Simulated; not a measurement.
# BN: single-point calculation

- system: BN (R3m, 4 atoms in the cell)
- method: DFT PBE, scalar-relativistic, plane waves, PAW, PAW set soft_1, no spin polarisation

The structure derives from a Materials Project entry.

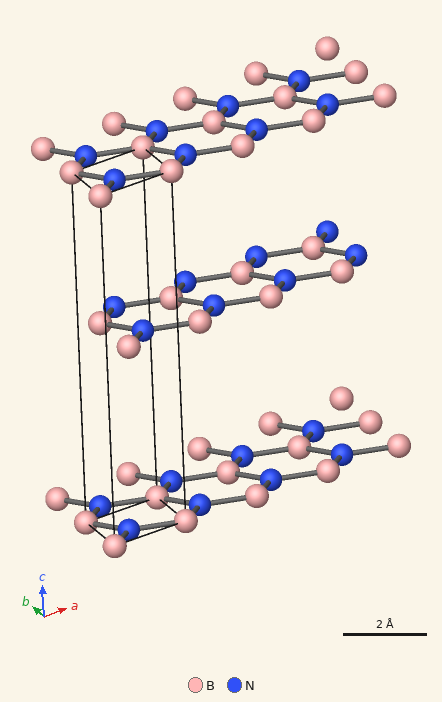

Figure 1. The structure as given in the input (ball-and-stick view of the cell of the calculation, repeated 4 × 2 × 1, seen slightly off an axis). Near neighbours in the crystal (not all of them lie inside the picture): B has 3 N at 1.45 Å; N has 3 B at 1.45 Å.

## Input
```yaml
crystal:
  lattice:
    - [1.2557892292, -2.1750907486, 0.0]
    - [2.5115784584, 0.0, 0.0]
    - [1.2557892292, -0.7250302496, 8.4583929188]
  atoms:
    - { symbol: B, position: [0.5002214053, 0.5002214053, 0.4993357841] }
    - { symbol: B, position: [0.0002214053, 0.0002214053, 0.9993357841] }
    - { symbol: "N", position: [0.8335620947, 0.8335620947, 0.4993137159] }
    - { symbol: "N", position: [0.3335620947, 0.3335620947, 0.9993137159] }
basis:
  ecutwfc: 520.0
kpoints:
  mp_grid: { grid: [12, 12, 10] }
hamiltonian:
  xc: pbe
  pseudopotentials: { kind: paw, paw: { folder: soft_1 } }
scf:
  occupations: { method: gaussian, width: 0.05 }
output:
  forces: true
  stress: true
  eigenvalues: true
```

Hardware: 1 thread of Arm Neoverse N1, 98 GiB of memory available, shared host.

Launched with:
```bash
dft run input.yaml --threads 1 --pin off --max-ram 2048MiB --backend cpu --events-out ev --progress --plain --runs-dir out
```

## Log
```
Warning: crystal.symmetry: narrowed to the stabiliser of the k-point mesh — unitary ops 12 → 4; excluded 8 operations that carry a point of the 12×12×10 mesh (shift [0, 0, 0]) off the mesh (the run samples exactly the mesh kpoints.mp_grid names, as under crystal.symmetry.detect: false, and its converged state has the mesh's symmetry, not the crystal's; ε∞, the Born charges and the force constants of a linear response (`dielectric:` by the response, `phonons.method: dfpt`) are averaged over those of the crystal's operations that the state keeps within a tolerance, where `mesh_tensors`, `unaveraged_element` or `gamma_mean_max_change_ev_ang2` stands beside them; a row that `dielectric.field_direction` solves alone is averaged likewise, with nothing beside; a Γ-centred mesh of equal divisions is mapped onto itself by every operation and keeps the whole group, as does a half-shifted one under kpoints.further_shifts: images)
Engine: dft, aarch64-unknown-linux-gnu
Pseudopotentials: kind: paw
Pseudopotential: B, paw, valence charge 3, recommended cutoff 420 eV (normal), [file]
Pseudopotential: N, paw, valence charge 5, recommended cutoff 420 eV (normal), [file]
Functional definition: PBE
  parameter kappa = 0.804
  parameter beta = 0.06672455060314922
  exchange = pbe_x(kappa = kappa, mu = beta*pi^2/3)
  correlation = pbe_c(beta = beta)
Crystal: 4 atoms, lattice volume = 46.207 Å³
Basis set: ecut = 520 eV, 1261 PW (Γ), exchange–correlation on 40×40×128 points (8 copies of the dense FFT grid, shifted against one another)
Bands: 12, of which v1, the nominal top of the filled ones, is band 8 counted from 1 (7 counted from 0)
Symmetry: 4 space group operations
k-points: 398 of 1440 (time reversal used)
Non-local potential: B, projectors of the file, l = 0: 2, l = 1: 2, l = 2: 1
Non-local potential: N, projectors of the file, l = 0: 2, l = 1: 2, l = 2: 1
PAW form: soft (Blöchl's): semilocal exchange-correlation on the pseudo side does not see the compensation charge
PAW one-centre angular grid: B, 110 points (default); XC on 64 Gauss nodes
PAW one-centre angular grid: N, 110 points (default); XC on 64 Gauss nodes
Initial density: superposition of atomic densities (chi_scale 0.1, normalization cell, long waves kept (reshape's long-wave potential 0.03 eV rms))
Initial wavefunctions: pseudopotential atomic-orbital guess
Functional: x = pbe(κ = 0.804, μ = 0.2195149727645171), c = pbe(β = 0.06672455060314922)
SCF iter   1: F=—  HF=-1087.696372 eV  |F-HF|=—  |Δ(HF+E_count)|=         —  Δρ=1.29e-1  dr2=7.90e0  ethr=3.10e-3  ⟨swp⟩=6.4  Hψ=30202  notcnv=0
preconditioner: auto → none  [insulator: Δε(μ)=6.061 eV  Ē_g=16.855 eV  σ=0.050 eV  W_gap=1.00  n_scr=6 (ndim 8)  ℏωp=21.9 eV  f_vac=0.109  D(μ)=0.00/eV (n_scr^D=0)  ε∞_Penn≈2.7]
SCF iter   2: F=—  HF=-1085.163190 eV  |F-HF|=—  |Δ(HF+E_count)|=    2.53e0  Δρ=6.33e-2  dr2=1.02e0  ethr=3.10e-3  ⟨swp⟩=3.5  Hψ=15105  notcnv=0
SCF iter   3: F=—  HF=-1084.894328 eV  |F-HF|=—  |Δ(HF+E_count)|=   2.69e-1  Δρ=2.06e-2  dr2=1.13e-1  ethr=3.10e-3  ⟨swp⟩=2.2  Hψ=10459  notcnv=0
SCF iter   4: F=—  HF=-1084.879961 eV  |F-HF|=—  |Δ(HF+E_count)|=   1.44e-2  Δρ=6.99e-3  dr2=1.18e-2  ethr=7.06e-4  ⟨swp⟩=2.4  Hψ=8605  notcnv=0
SCF iter   5: F=—  HF=-1084.880220 eV  |F-HF|=—  |Δ(HF+E_count)|=   2.58e-4  Δρ=9.51e-4  dr2=1.81e-4  ethr=7.37e-5  ⟨swp⟩=2.9  Hψ=9144  notcnv=0
SCF iter   6: F=—  HF=-1084.880293 eV  |F-HF|=—  |Δ(HF+E_count)|=   7.37e-5  Δρ=1.02e-4  dr2=3.23e-6  ethr=1.13e-6  ⟨swp⟩=2.1  Hψ=7708  notcnv=0
SCF iter   7: F=—  HF=-1084.880315 eV  |F-HF|=—  |Δ(HF+E_count)|=   2.13e-5  Δρ=1.46e-5  dr2=8.75e-8  ethr=6.25e-10  ⟨swp⟩=5.2  Hψ=32426  notcnv=0
SCF iter   8: F=-1084.880315 eV  HF=-1084.880315 eV  |F-HF|=3.19e-9  |Δ(HF+E_count)|=   8.03e-9  Δρ=4.37e-6  dr2=7.58e-9  ethr=5.47e-10  ⟨swp⟩=2.6  Hψ=17914  notcnv=0
SCF 1 converged in 8 iterations: F = -1084.880315 eV  dr2 = 7.58e-9
  greatest PAW one-centre occupation: 0.798 electrons in one spin orbital (limit 2), on the N atom at site 3 (counted from 0), in its partial waves of l = 0
SCF converged after 8 iterations
Free energy (F): -1084.880315 eV
Harris-Foulkes:  -1084.880315 eV  (|F-HF|=3.19e-9)
Internal energy: -1084.880315 eV  (E = F + TS)
E sigma→0 (E₀):  -1084.880315 eV
Fermi energy:    4.625749 eV
--- Per-component energies (eV) ---
  E_band       = -74.717888
  E_kinetic    = 361.526879
  E_local      = -942.504273  (includes V_loc(G=0)·N_el)
  E_nonlocal   = 86.168252
  E_hartree    = 346.944909
  E_xc         = -183.572226
  E_vxc        = -226.340658  (∫ρ·V_xc dr)
  E_paw        = -413.974081  (= ΣΔE_a)
  E_vpaw       = -47.459602  (= ΣTr[D̂ρ^β])
  E_aug_tail   = -0.000054  (compensation charges beyond the density's cutoff)
  E_ewald      = -339.469720
  E_smearing   = -0.000000  (= −TS)
  E_closure    = -0.000000  (closes the sum)
  Σ components = -1084.880315   (vs F -1084.880315, Δ=0.00e0)
--- Forces (eV/Å), atoms counted from 1 ---
  atom   1  B      0.00000113    -0.00000065    -0.00069633
  atom   2  B      0.00000113    -0.00000065    -0.00069633
  atom   3  N     -0.00000116     0.00000067     0.00064392
  atom   4  N     -0.00000116     0.00000067     0.00064392
  max |Σ_I F_I| component: 1.05e-4 eV/Å
--- Stress (GPa, compression-positive) ---
       -0.013033       0.000002      -0.000001
        0.000002      -0.013031       0.000001
       -0.000001       0.000001       0.027577
  P = ⅓ Tr σ = 0.0005 GPa (0.005 kbar)
--- Band table (eV; the first three rows and the last of 398) ---
  k-point 0: bands = ["-15.1879", "-15.1524", "-3.0277", "-2.4768", "1.0937", "1.0937", "1.0950", "1.0950", "6.8090", "10.0716", "12.3555", "13.9798"]
  k-point 1: bands = ["-15.1870", "-15.1533", "-3.0155", "-2.4918", "1.0938", "1.0938", "1.0949", "1.0949", "6.8633", "9.9052", "12.5055", "13.9800"]
  k-point 2: bands = ["-15.1845", "-15.1558", "-2.9797", "-2.5348", "1.0938", "1.0938", "1.0949", "1.0949", "7.0236", "9.5073", "12.8535", "13.9806"]
  k-point 397: bands = ["-12.1129", "-12.1129", "-6.4082", "-6.4082", "-1.6812", "-1.6812", "1.5396", "1.5396", "7.2316", "7.2316", "12.0909", "12.0909"]
```

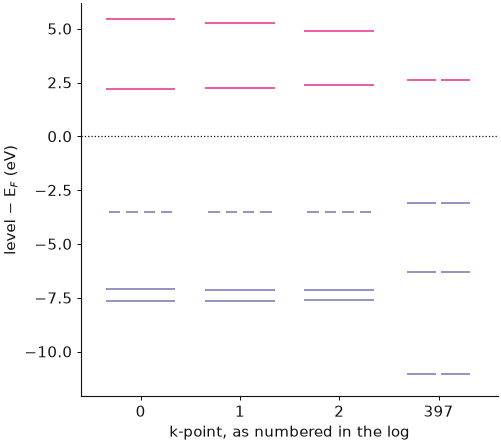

Figure 2. Kohn–Sham levels near the Fermi level (dotted) at the few k-points that the log prints; levels within 0.02 eV of each other stand side by side. Among these points the highest filled and lowest empty levels are 5.27 eV apart; the gap on the full mesh, 4.37 eV, has an edge at a point that isn't printed.

## Summary

| quantity | value |
| --- | --- |
| outcome | converged |
| space group (tolerance 0.01 Å) | R3m (160) |
| electrons treated | 16 |
| free energy | −1084.8803 eV |
| Fermi energy | 4.626 eV |
| gap on the k-point mesh | 4.37 eV |
| pressure | 0.00 GPa |
| largest force (length of the vector) | 0.001 eV/Å |
| wall time | 68 s |
| peak memory | 0.59 GiB |

## Remarks

Warnings of the run: the k-point mesh lowers the symmetry that the run can use.
